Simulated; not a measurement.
# WO3 (P6/mmm): band gap by G0W0 on LDA

Aim: the quasiparticle gap of WO3 (P6/mmm), starting from LDA.

Calculated with an electronic-structure code; LDA, then G0W0 on it, plane waves, PAW.

## Step 1: Set-up

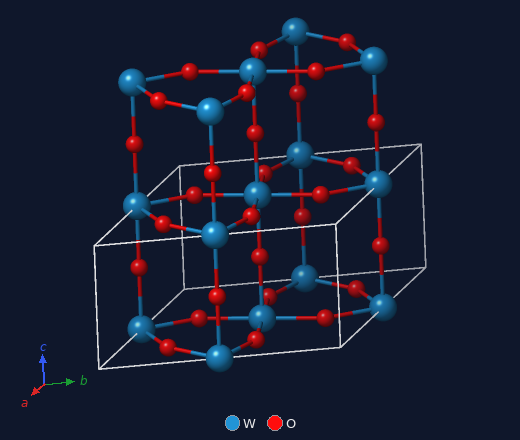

The cell as given, slightly off an axis (tungsten blue, oxygen red). 1×1×2 cells are drawn. Some periodic images of atoms are drawn too.

The cell and positions come from the Crystallography Open Database and are kept as given unless a step says otherwise. Spin-orbit coupling is left out unless a step names it. The default PAW set here is soft_2. Its files were made with PBE.

## Step 2: The LDA band structure

Levels along a band path and on the mesh show where this functional puts the band edges.

This step: DFT, LDA, plane waves, PAW.

Input file input.yaml:

```yaml
crystal:
  lattice:
    - [7.298, 0.0, 0.0]
    - [-3.649, 6.3202533968, 0.0]
    - [0.0, 0.0, 3.899]
  atoms:
    - { symbol: W, position: [0.5, 0.0, 0.0] }
    - { symbol: W, position: [0.5, 0.5, 0.0] }
    - { symbol: W, position: [0.0, 0.5, 0.0] }
    - { symbol: O, position: [0.5, 0.0, 0.5] }
    - { symbol: O, position: [0.5, 0.5, 0.5] }
    - { symbol: O, position: [0.0, 0.5, 0.5] }
    - { symbol: O, position: [0.212, 0.424, 0.0] }
    - { symbol: O, position: [0.788, 0.212, 0.0] }
    - { symbol: O, position: [0.576, 0.788, 0.0] }
    - { symbol: O, position: [0.788, 0.576, 0.0] }
    - { symbol: O, position: [0.212, 0.788, 0.0] }
    - { symbol: O, position: [0.424, 0.212, 0.0] }
kpoints:
  mp_grid: { grid: [6, 6, 6] }
  band_path:
    path:
      - [[0.0, 0.0, 0.0], [0.5, 0.0, 0.0], [0.33333333, 0.33333333, 0.0], [0.0, 0.0, 0.0], [0.0, 0.0, 0.5], [0.5, 0.0, 0.5], [0.33333333, 0.33333333, 0.5], [0.0, 0.0, 0.5]]
      - [[0.5, 0.0, 0.5], [0.5, 0.0, 0.0]]
      - [[0.33333333, 0.33333333, 0.5], [0.33333333, 0.33333333, 0.0]]
    npoints: 10
hamiltonian:
  xc: lda
scf:
  occupations: { method: fermi_dirac, width: 0.02 }
  n_extra_bands: 8
output:
  eigenvalues: true
  write_density: true
  write_potential: true
  elf: true
  volumetric_format: npy
```

Launch:

```bash
> dft run input.yaml --threads 3 --pin off --max-ram 92160MiB --backend cuda --events-out ev --progress --plain --runs-dir out --devices 1 --max-vram 13GiB
```

Numbers of over 12 decimals in the logs are rounded to 6 here.

What it wrote:

```text
scf.n_extra_bands = 8 over 48 filled bands (N_el = 96.0): the run solves 56 bands
GPUs: using 1 of 1 available (devices: 1).
Engine: dft, x86_64-unknown-linux-gnu
Pseudopotentials: kind: paw
Pseudopotential: W, paw, valence charge 14, recommended cutoff 420 eV (normal), W.paw
Pseudopotential: O, paw, valence charge 6, recommended cutoff 420 eV (normal), O.paw
Functional definition: SPW92
  exchange = slater_x
  correlation = pw_c
device memory: the entry about to start is reckoned to put 3.5 GiB on a device that reports 69.9 GiB free (of which the cap on the GPU budget leaves the run 13.0 GiB)
GPU FFT provider: cuFFT
GPU libraries: cuBLAS 13.8.2, cuFFT 12.4.0, cuSOLVER 12.3.4
Crystal: 12 atoms, lattice volume = 179.842 Å³
Basis set: ecut = 420 eV, 3493 PW (Γ)
Bands: 56, of which v1, the nominal top of the filled ones, is band 48 counted from 1 (47 counted from 0)
Symmetry: 24 space group operations
Space group: P6/mmm (ITA 191), of the structure as read, at distance tolerance 5.6e-5 Å
k-points: 28 of 216
Non-local potential: W, projectors of the file, l = 0: 3, l = 1: 2, l = 2: 2, l = 3: 1
Non-local potential: O, projectors of the file, l = 0: 2, l = 1: 2, l = 2: 1
PAW form: soft (Blöchl's): semilocal exchange-correlation on the pseudo side does not see the compensation charge
PAW frozen core: W, regenerated for the run's functional, and the local potential with it (the file was generated under x = pbe(κ = 0.804, μ = 0.219515), c = pbe(β = 0.066725))
PAW frozen core: O, regenerated for the run's functional, and the local potential with it (the file was generated under x = pbe(κ = 0.804, μ = 0.219515), c = pbe(β = 0.066725))
PAW one-centre angular grid: W, 590 points (default); XC on 64 Gauss nodes
PAW one-centre angular grid: O, 110 points (default); XC on 64 Gauss nodes
Initial density: superposition of atomic densities (neutral atoms: chi_scale 0, normalization atom), corrected by the library's trained network
Initial wavefunctions: pseudopotential atomic-orbital guess
GPU buffer pool allocated for 67500 grid points (all kernels)
GPU transforms: local potential and band sums: pruned to the plane-wave sphere, on 50×50×27
Functional: x = slater, c = lda
SCF iter   1: F=—  HF=-35389.709789 eV  |F-HF|=—  |Δ(HF+E_count)|=         —  Δρ=2.05e-2  dr2=7.61e-1  ethr=1.77e-3  ⟨swp⟩=6.6  Hψ=6024  notcnv=0
preconditioner: auto → Resta (q_TF=auto, 2.457 Å⁻¹)  ε∞=6.7  [insulator: Δε(μ)=0.172 eV  Ē_g=9.801 eV  σ=0.020 eV  W_gap=0.96  n_scr=44 (ndim 8)  ℏωp=23.5 eV  f_vac=0.258  D(μ)=0.04/eV (n_scr^D=0)  ε∞_Penn≈6.7  vacuum switching on, ρ_ref=7.0e-3 e/Å³]
SCF iter   2: F=—  HF=-35389.580642 eV  |F-HF|=—  |Δ(HF+E_count)|=   1.29e-1  Δρ=8.78e-3  dr2=1.11e-1  ethr=7.92e-4  ⟨swp⟩=2.1  Hψ=2820  notcnv=0
SCF iter   3: F=—  HF=-35389.559013 eV  |F-HF|=—  |Δ(HF+E_count)|=   2.16e-2  Δρ=2.29e-3  dr2=5.78e-3  ethr=1.16e-4  ⟨swp⟩=2.1  Hψ=2588  notcnv=0
SCF iter   4: F=—  HF=-35389.558154 eV  |F-HF|=—  |Δ(HF+E_count)|=   8.59e-4  Δρ=9.86e-4  dr2=1.60e-3  ethr=6.02e-6  ⟨swp⟩=2.4  Hψ=2794  notcnv=0
SCF iter   5: F=—  HF=-35389.558114 eV  |F-HF|=—  |Δ(HF+E_count)|=   4.03e-5  Δρ=2.80e-4  dr2=1.59e-4  ethr=1.67e-6  ⟨swp⟩=2.0  Hψ=2324  notcnv=0
SCF iter   6: F=—  HF=-35389.557473 eV  |F-HF|=—  |Δ(HF+E_count)|=   6.40e-4  Δρ=1.29e-4  dr2=4.25e-5  ethr=1.66e-7  ⟨swp⟩=2.0  Hψ=2453  notcnv=0
SCF iter   7: F=—  HF=-35389.557590 eV  |F-HF|=—  |Δ(HF+E_count)|=   1.17e-4  Δρ=5.59e-5  dr2=7.25e-6  ethr=4.43e-8  ⟨swp⟩=1.5  Hψ=1630  notcnv=0
SCF iter   8: F=-35389.557590 eV  HF=-35389.557590 eV  |F-HF|=3.16e-8  |Δ(HF+E_count)|=   4.15e-7  Δρ=5.48e-6  dr2=6.38e-8  ethr=1.04e-10  ⟨swp⟩=2.2  Hψ=4821  notcnv=0
SCF 1 converged in 8 iterations: F = -35389.557590 eV  dr2 = 6.38e-8
  greatest PAW one-centre occupation: 1.000 electrons in one spin orbital (limit 2), on the W atom at site 2 (counted from 0), in its partial waves of l = 0
device memory: the entry about to start is reckoned to put 3.4 GiB on a device that reports 61.2 GiB free (of which the cap on the GPU budget leaves the run 13.0 GiB)
NSCF: frozen V_eff on 93 k-points
SCF converged after 8 iterations
Free energy (F): -35389.557590 eV
Harris-Foulkes:  -35389.557590 eV  (|F-HF|=3.16e-8)
Internal energy: -35389.557590 eV  (E = F + TS)
E sigma→0 (E₀):  -35389.557590 eV
Entropy (-TS):   -0.000000 eV (-0.000 meV/atom)
Fermi energy:    4.897176 eV
--- Per-component energies (eV) ---
  E_band       = -1188.130236
  E_kinetic    = 2897.584816
  E_local      = -10065.970735  (includes V_loc(G=0)·N_el)
  E_nonlocal   = 457.257162
  E_hartree    = 3888.934108
  E_xc         = -1435.003801
  E_vxc        = -1539.134660  (∫ρ·V_xc dr)
  E_paw        = -26248.697111  (= ΣΔE_a)
  E_vpaw       = -715.766387  (= ΣTr[D̂ρ^β])
  E_aug_tail   = 0.022445  (compensation charges beyond the density's cutoff)
  E_ewald      = -4885.406227
  E_core_change = 1.721752  (= ΣΔE_core)
  E_smearing   = -0.000000  (= −TS)
  E_closure    = 0.000000  (closes the sum)
  Σ components = -35389.557590   (vs F -35389.557590, Δ=0.00e0)
--- Band table (eV; the first three rows and the last of 28) ---
  k-point 0: bands = [... 44 lower, 3.5385, 3.6890, 3.7336, 3.7336, 5.1357, 5.2543, 5.2543, 7.0086, ... 4 higher]
  k-point 1: bands = [... 44 lower, 3.3264, 3.5688, 3.5998, 3.5998, 6.2389, 6.3216, 6.3216, 7.0174, ... 4 higher]
  k-point 2: bands = [... 44 lower, 3.3280, 4.2831, 4.3594, 4.3594, 7.0309, 7.0309, 7.6987, 7.7583, ... 4 higher]
  k-point 27: bands = [... 44 lower, 3.7857, 4.3152, 4.4049, 4.4049, 7.0880, 8.5836, 8.5836, 8.6098, ... 4 higher]
```

The job ended after 9.5 s (1 × NVIDIA H100 80GB HBM3 (shared by 6 runs) with 3 threads of AMD EPYC 7R13 (Zen 3), shared host; peak memory 1 GiB; 6.5 s of CPU time).

Numbers from this step:

* filled bands: 48
* gap: 0.5146 eV
* valence top at: A
* conduction bottom at: Γ
* least direct gap: 1.402 eV

Over mesh and path the gap is 0.515 eV, from k = (0.000, 0.000, 0.500) to k = Γ. The least direct gap found is 1.402 eV, at k = Γ.

The electronic bands at the labelled points (eV, zero at the top of the highest nominally filled band):

| point | band 45 | band 46 | band 47 | band 48 | band 49 | band 50 | band 51 | band 52 |
| --- | --- | --- | --- | --- | --- | --- | --- | --- |
| Γ | -1.08 | -0.93 | -0.89 | -0.89 | 0.51 | 0.63 | 0.63 | 2.39 |
| M | -1.17 | -0.91 | -0.87 | -0.82 | 0.59 | 2.52 | 2.59 | 2.60 |
| K | -1.31 | -1.08 | -1.08 | -0.67 | 1.69 | 1.69 | 1.89 | 2.41 |
| Γ | -1.08 | -0.93 | -0.89 | -0.89 | 0.51 | 0.63 | 0.63 | 2.39 |
| A | -1.29 | -0.08 | 0.00 | 0.00 | 2.42 | 2.42 | 3.73 | 3.78 |
| L | -0.59 | -0.54 | -0.44 | -0.03 | 2.63 | 3.51 | 3.76 | 4.14 |
| H | -0.84 | -0.31 | -0.22 | -0.22 | 2.47 | 3.96 | 3.96 | 3.99 |
| A | -1.29 | -0.08 | 0.00 | 0.00 | 2.42 | 2.42 | 3.73 | 3.78 |
| jump to L | -0.59 | -0.54 | -0.44 | -0.03 | 2.63 | 3.51 | 3.76 | 4.14 |
| M | -1.17 | -0.91 | -0.87 | -0.82 | 0.59 | 2.52 | 2.59 | 2.60 |
| jump to H | -0.84 | -0.31 | -0.22 | -0.22 | 2.47 | 3.96 | 3.96 | 3.99 |
| K | -1.31 | -1.08 | -1.08 | -0.67 | 1.69 | 1.69 | 1.89 | 2.41 |

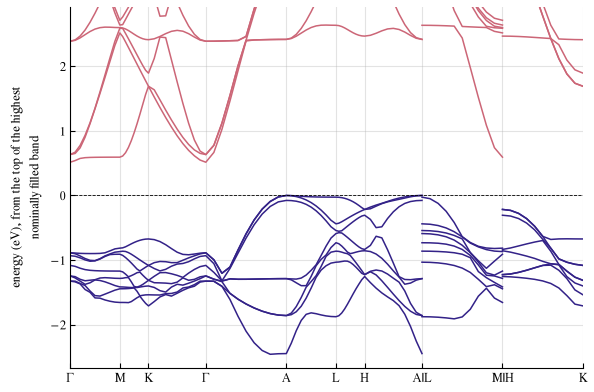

Electronic bands along the path; lines of filled and empty bands in two colours.

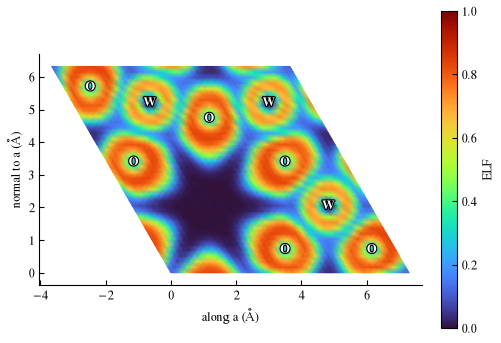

ELF in the ab plane at fractional z = 0.000, with atoms of W and O within 0.2 Å of it. It is the smooth field of the valence electrons, not physical close to the nuclei. The map starts off the cell's origin, so that atoms lie inside it.

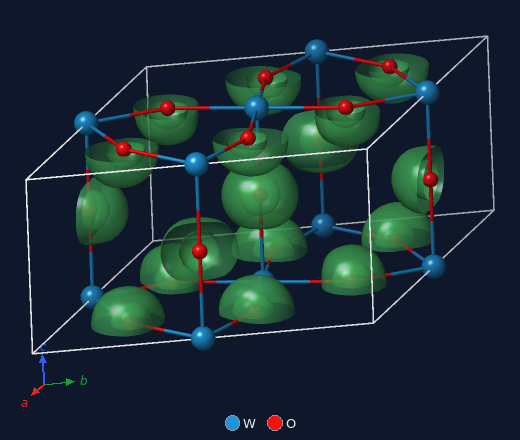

Surface of ELF = 0.76.

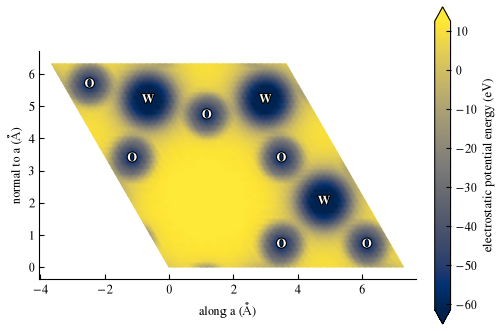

Electrostatic potential energy in the ab plane at fractional z = 0.000, with atoms of W and O within 0.2 Å of it. With pseudopotentials it is smooth inside the atoms' cores, unlike the true potential. The map starts off the cell's origin, so that atoms lie inside it.

## Step 3: The quasiparticle correction

G0W0 replaces the xc potential by a self-energy built once from the orbitals of the start. Levels are corrected in the window of bands that the input names, at points of the mesh.

This step: G0W0 on LDA, plane waves, PAW.

input.yaml, the sections that differ from step 2:

```yaml
kpoints:
  mp_grid: { grid: [3, 3, 4] }
scf:
  occupations: { method: fixed }
gw:
  n_empty_bands: 986
  ecut_chi: 180.0
  qp_bands: [v4, c4]
  qp_kpoints: band_edges
  screening: { model: contour_deformation }
# crystal, hamiltonian: as in step 2
# output: removed
```

What it wrote:

```text
GPUs: using 1 of 1 available (devices: 1).
[...]
GPU FFT provider: cuFFT
GPU libraries: cuBLAS 13.8.2, cuFFT 12.4.0, cuSOLVER 12.3.4
Crystal: 12 atoms, lattice volume = 179.842 Å³
Basis set: ecut = 420 eV, 3493 PW (Γ)
Bands: 60, of which v1, the nominal top of the filled ones, is band 48 counted from 1 (47 counted from 0)
Symmetry: 24 space group operations
[...]
k-points: 9 of 36
[...]
GPU buffer pool allocated for 67500 grid points (all kernels)
[...]
SCF iter   1: F=—  HF=-35389.625902 eV  |F-HF|=—  |Δ(HF+E_count)|=         —  Δρ=1.92e-2  dr2=6.55e-1  ethr=1.77e-3  ⟨swp⟩=4.6  Hψ=1904  notcnv=0  defer=76
[...]
SCF iter   8: F=-35389.489410 eV  HF=-35389.489410 eV  |F-HF|=1.26e-8  |Δ(HF+E_count)|=   1.48e-7  Δρ=4.53e-6  dr2=3.26e-8  ethr=1.04e-10  ⟨swp⟩=11.0  Hψ=2182  notcnv=0
SCF 1 converged in 8 iterations: F = -35389.489410 eV  dr2 = 3.26e-8
[...]
NSCF: frozen V_eff on 9 k-points
the band table was solved once the SCF had ended and its energy, with any forces and stress, was formed, with the checks that follow a solve (2132 applications of the Hamiltonian). They found nothing against the state; the energy, forces and stress were not computed again (output.eigenvalues in the input reference)
[...]
G₀W₀ screening: q 1/9
[... further progress lines ...]
[...]
SCF converged after 8 iterations
Free energy (F): -35389.489410 eV
[...]
Internal energy: -35389.489410 eV  (E = F + TS)
E sigma→0 (E₀):  -35389.489410 eV
Fermi energy:    4.634056 eV
[...]
--- Band table (eV; the first three rows and the last of 9) ---
  k-point 0: bands = [... 44 lower, 3.5494, 3.7067, 3.7507, 3.7507, 5.1227, 5.2414, 5.2414, 6.9968, ... 8 higher]
  k-point 1: bands = [... 44 lower, 3.3205, 3.9752, 4.0420, 4.0420, 7.0113, 7.0127, 7.0127, 7.0812, ... 8 higher]
  k-point 2: bands = [... 44 lower, 3.3301, 4.5570, 4.6341, 4.6341, 7.0254, 7.0254, 8.3539, 8.4029, ... 8 higher]
  k-point 8: bands = [... 44 lower, 3.7917, 4.3265, 4.4161, 4.4161, 7.0764, 8.5815, 8.5815, 8.5980, ... 8 higher]
--- G₀W₀: contour deformation, 8 samples at zero and on the imaginary axis and 1 off it, 36 q-points, 986 empty bands' worth ---
  eigenvalues of the whole cell's RPA ε∞ on this k-mesh (on a slab, of 1 + 4πα/V) = 8.5556, 8.5556, 15.8636; static W/v taken at q = 0 is 0.086087
  bands read: the sum over 1034 bands ends inside a degenerate multiplet in 2 slots, whose members it reads at an even weight; the widest, k=0: bands 1034 to 1035 (counted from 1) at 1/2 each
  gw.qp_kpoints: band_edges: 7 of 9 stored k-points solved, in 1 pass; an edge of the gap read off the rows below is read off those points alone
    valence top: of the k-points left out ik 1 came nearest to being solved in a further pass, in band 47 (counted from 1, as in the quasiparticle table): it holds the edge there only if its correction is more favourable than any solved in that band by at least 0.592 eV; those differ by 0.043 eV
    conduction bottom: of the k-points left out ik 1 came nearest to being solved in a further pass, in band 50 (counted from 1, as in the quasiparticle table): it holds the edge there only if its correction is more favourable than any solved in that band by at least 1.873 eV; those differ by 0.094 eV
    ik  band        ε_KS         Σx   Σc(E_QP)       V_xc       Z   E_QP_lin       E_QP  E_QP is
     0    45      3.5494   -26.2911     4.2351   -21.8486  0.6842     3.3404     3.3420  root
     0    46      3.7067   -25.5067     4.5336   -20.8029  0.6593     3.5354     3.5365  root
     0    47      3.7507   -25.6592     4.5057   -20.9809  0.6632     3.5768     3.5780  root
     0    48      3.7507   -25.6592     4.5057   -20.9809  0.6632     3.5768     3.5780  root
     0    49      5.1227   -15.4874    -4.3425   -20.4688  0.7498     5.7734     5.7617  root
     0    50      5.2414   -15.5870    -4.4352   -20.6714  0.7485     5.9030     5.8905  root
     0    51      5.2414   -15.5870    -4.4352   -20.6714  0.7485     5.9030     5.8905  root
     0    52      6.9968   -17.4359    -4.3115   -22.4590  0.7224     7.7258     7.7084  root
     2    45      3.3301   -26.1422     4.4457   -21.4700  0.6801     3.1016     3.1035  root
     2    46      4.5570   -26.0535     4.5882   -21.3123  0.6694     4.4031     4.4039  root
     2    47      4.6341   -26.1789     4.5812   -21.4512  0.6692     4.4867     4.4875  root
     2    48      4.6341   -26.1789     4.5812   -21.4512  0.6692     4.4867     4.4875  root
     2    49      7.0254   -17.4455    -4.3362   -22.4949  0.7216     7.7563     7.7386  root
     2    50      7.0254   -17.4455    -4.3362   -22.4949  0.7216     7.7563     7.7386  root
     2    51      8.3539   -17.5179    -4.8889   -23.0780  0.6785     9.0443     9.0249  root
     2    52      8.4029   -17.5301    -4.9588   -23.1612  0.6778     9.0943     9.0751  root
     3    45      3.4607   -26.0360     4.2894   -21.5487  0.6770     3.2613     3.2627  root
     3    46      3.6690   -25.4837     4.5760   -20.7334  0.6628     3.4936     3.4947  root
     3    47      3.6751   -25.7727     4.4545   -21.1288  0.6724     3.4844     3.4857  root
     3    48      3.7457   -25.4479     4.5339   -20.7471  0.6594     3.5777     3.5788  root
     3    49      5.2004   -15.5564    -4.3996   -20.6012  0.7489     5.8578     5.8456  root
     3    50      6.3518   -16.7052    -4.0812   -21.4132  0.7247     6.9917     6.9787  root
     3    51      6.3856   -16.7798    -4.0540   -21.4603  0.7228     7.0249     7.0120  root
     3    52      7.2145   -17.2081    -4.3156   -22.2101  0.7175     7.9180     7.9009  root
     5    45      3.6451   -25.1743     4.5712   -20.4321  0.6597     3.4729     3.4742  root
     5    46      4.3490   -25.8651     4.5830   -21.1235  0.6675     4.1896     4.1904  root
     5    47      4.4287   -25.9741     4.5713   -21.2506  0.6677     4.2757     4.2765  root
     5    48      4.6098   -26.1382     4.5826   -21.4071  0.6692     4.4604     4.4611  root
     5    49      7.2432   -17.2426    -4.3560   -22.2893  0.7168     7.9514     7.9339  root
     5    50      7.7191   -16.9396    -4.8376   -22.4928  0.7088     8.4551     8.4347  root
     5    51      8.3849   -17.5219    -4.9337   -23.1274  0.6781     9.0759     9.0567  root
     5    52      8.6051   -16.9711    -5.2373   -22.8778  0.6775     9.2963     9.2745  root
     6    45      3.3228   -24.8679     4.6674   -20.0214  0.6503     3.1422     3.1438  root
     6    46      3.5449   -25.2851     4.6110   -20.4919  0.6594     3.3612     3.3626  root
     6    47      3.5449   -25.2851     4.6110   -20.4919  0.6594     3.3612     3.3626  root
     6    48      3.9510   -25.9537     4.5221   -21.2573  0.6715     3.7757     3.7768  root
     6    49      6.3015   -16.6987    -4.0235   -21.3439  0.7251     6.9357     6.9232  root
     6    50      6.3015   -16.6987    -4.0235   -21.3439  0.7251     6.9357     6.9232  root
     6    51      6.5040   -16.8385    -4.1545   -21.6291  0.7209     7.1540     7.1401  root
     6    52      7.0211   -16.2915    -4.4618   -21.4315  0.7263     7.7151     7.6994  root
[...]
7    49      7.0474   -16.3378    -4.4911   -21.5108  0.7255     7.7456     7.7295  root
     7    50      7.3960   -16.4611    -4.6029   -21.7227  0.7085     8.0716     8.0547  root
     7    51      7.3960   -16.4611    -4.6029   -21.7227  0.7085     8.0716     8.0547  root
     7    52      7.5897   -16.7703    -4.7154   -22.1553  0.7024     8.2772     8.2593  root
     8    45      3.7917   -25.3537     4.5481   -20.6411  0.6618     3.6262     3.6272  root
     8    46      4.3265   -25.8299     4.5850   -21.0856  0.6666     4.1663     4.1672  root
     8    47      4.4161   -25.9544     4.5731   -21.2278  0.6679     4.2619     4.2627  root
     8    48      4.4161   -25.9544     4.5731   -21.2278  0.6679     4.2619     4.2627  root
     8    49      7.0764   -16.4449    -4.5137   -21.6459  0.7243     7.7804     7.7637  root
     8    50      8.5815   -16.9779    -5.2093   -22.8567  0.6775     9.2727     9.2511  root
     8    51      8.5815   -16.9779    -5.2093   -22.8567  0.6775     9.2727     9.2511  root
     8    52      8.5980   -16.9806    -5.3774   -23.0672  0.6841     9.3317     9.3073  root
```

Elapsed: 72 s, on 1 × NVIDIA H100 80GB HBM3 (shared by 6 runs) with 3 threads; peak memory 3.2 GiB; 2 min of CPU time.

This step gave:

* bands summed: 1034
* RPA ε∞ on this mesh (eigenvalues): 8.556, 8.556, 15.86
* plane waves in the screening matrix: 975
* q-points in the mesh: 36
* G0W0 gap over the corrected points: 1.274 eV
* k of the valence top: 0, 0, -0.5
* k of the conduction bottom: 0, 0, 0
* starting gap on the mesh: 0.4886 eV
* Z at the valence top: 0.6692
* Z at the conduction bottom: 0.7498
* least direct G0W0 gap over the corrected points: 2.184 eV

Over 7 of 9 irreducible mesh points the G0W0 gap is 1.274 eV, from k = (0.000, 0.000, -0.500) to k = Γ. The LDA gap of this run on the mesh is 0.489 eV. The two states that bound the G0W0 gap lie that far apart at the start, so the correction of the gap is 1.274 − 0.489 = +0.785 eV. The start of this run differs from the step before in mesh (6×6×6 and 3×3×4).

Labels follow the order of the start: v1 is the top filled band, c1 the lowest empty one; levels that stay degenerate share a row, the window can cut a multiplet, doubted levels are not marked in this list, bands outside the window were not corrected, and the list may be a part of the corrected levels. Levels before and after the correction, in eV, zero at the valence-band top of each column:

|  | conduction bottom | valence top |
| --- | --- | --- |
| Kohn-Sham | 0.49 | 0.00 |
| G0W0 | 1.27 | 0.00 |

|  | level | occupation | energy (eV) |
| --- | --- | --- | --- |
| Kohn-Sham | Γ v3 | 2 | -0.927 |
| Kohn-Sham | Γ v2-v1 | 2 | -0.883 |
| Kohn-Sham | Γ c1 | 0 | 0.489 |
| Kohn-Sham | Γ c2-c3 | 0 | 0.607 |
| Kohn-Sham | (0 0 -0.5) v3 | 2 | -0.077 |
| Kohn-Sham | (0 0 -0.5) v2-v1 | 2 | 0.000 |
| Kohn-Sham | (0 0 -0.5) c1-c2 | 0 | 2.391 |
| Kohn-Sham | (0 0 -0.5) c3 | 0 | 3.720 |
| G0W0 | Γ v3 | 2 | -0.951 |
| G0W0 | Γ v2-v1 | 2 | -0.909 |
| G0W0 | Γ c1 | 0 | 1.274 |
| G0W0 | Γ c2-c3 | 0 | 1.403 |
| G0W0 | (0 0 -0.5) v3 | 2 | -0.084 |
| G0W0 | (0 0 -0.5) v2-v1 | 2 | 0.000 |
| G0W0 | (0 0 -0.5) c1-c2 | 0 | 3.251 |
| G0W0 | (0 0 -0.5) c3 | 0 | 4.537 |

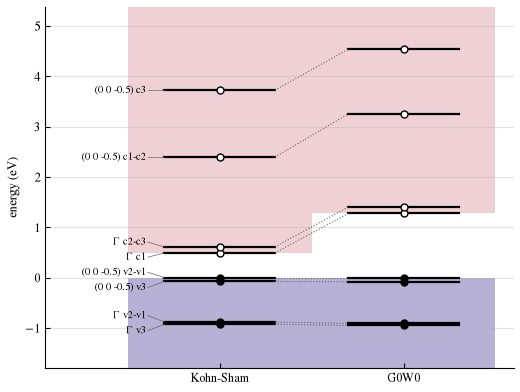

Levels before and after the correction. Shaded: valence and conduction bands. Filled marks are occupied levels, open marks empty ones.

The parts of the quasiparticle energy for the two states that bound the G0W0 gap, in eV on the run's own scale (QP = start + Σx + Σc − Vxc, with Σc at the quasiparticle energy):

| edge | k | band | start | Σx | Σc | Vxc | Z | QP |
| --- | --- | --- | --- | --- | --- | --- | --- | --- |
| valence top | (0.000, 0.000, -0.500) | 47 | 4.634 | −26.179 | 4.581 | −21.451 | 0.669 | 4.487 |
| conduction bottom | Γ | 49 | 5.123 | −15.487 | −4.343 | −20.469 | 0.750 | 5.762 |

(Continued in part 2 of 2.)

[Paths, hosts, dates, memory and timing lines, banners, echoed tables and standing remarks are left out of the program output.]

[Logs are printed without paths, hosts, clocks, repeated set-up lines and the standing remarks that a program may print on its own settings, such as how far it seeks lower states.]

[Runs of the session that timed out or met a known fault of the program may be left out.]

[Cells called generated may have been cut or substituted from an entry of the Crystallography Open Database or the Materials Project.]

[Hosts, paths, dates, database ids (printed as entryN), source tags and the programs' standing remarks are cut or masked in the printed files.]

[Where an RPA ε∞ is given, it is that of the G0W0 mesh and is not shown converged in it. Names of k-points follow the symmetry that the program found, which can be lower than the space group named. Band edges on a path are those of the sampled points; other points can move an edge, and change direct to indirect where valleys lie close.]

[Hybrid gaps are those of their k-mesh and are not shown converged in it.]
